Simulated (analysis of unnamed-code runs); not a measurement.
# Polaron hop: electron on Cr in LaCrO₄

In LaCrO₄ (P2₁/c) one electron was added, which traps itself on a Cr atom with the lattice distorted round it. The picture follows the energy (PBEsol+U, 48 atoms) while all atoms move in a straight line from the structure with the electron on one atom to that with it on another, 4.7 Å away, keeping the lowest state found at each point.

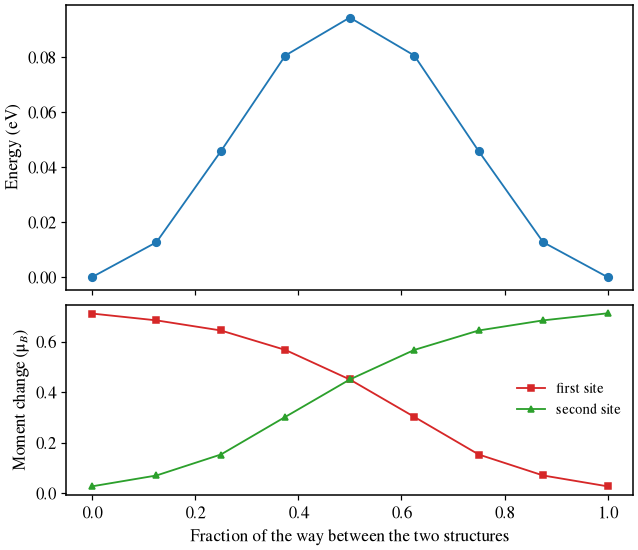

The energy rises to 0.09 eV halfway, and both ends are alike. At the start the electron sits on the first Cr atom, whose moment differs from that in the host by 0.71 μB; at the end it sits on the second. At the top both atoms share it (0.45 and 0.45 μB). The host's moments were all set parallel; with another order the hop can cost something else. The straight line between the structures isn't the lowest path, and only a few of its points were run, so this is a rough figure for the barrier. Both the trapping and the barrier depend on the U that was chosen. Whether LaCrO₄ takes this structure at room conditions isn't tested here.

Unless a measurement is named, the values are calculated.

Wall times in the study that this comes from, which may hold more runs than are used here (PBEsol+U, spin-polarised, LaCrO4, 48 atoms, k-mesh 1×1×1, cutoff 420 eV), all on 8 threads of Arm Neoverse V2, shared host:

| run | charge | runs | wall time |
| --- | --- | --- | --- |
| relaxation of atoms | 0 | 1 | 37 s |
| relaxation of atoms | -1 | 2 | 58 to 59 s each |
| SCF, from a saved state | -1 | 10 | 9.7 to 16 s each |
| SCF | -1 | 1 | 18 s |

Each time is that of one step. Some steps read the files of earlier runs, which need not all be listed here.
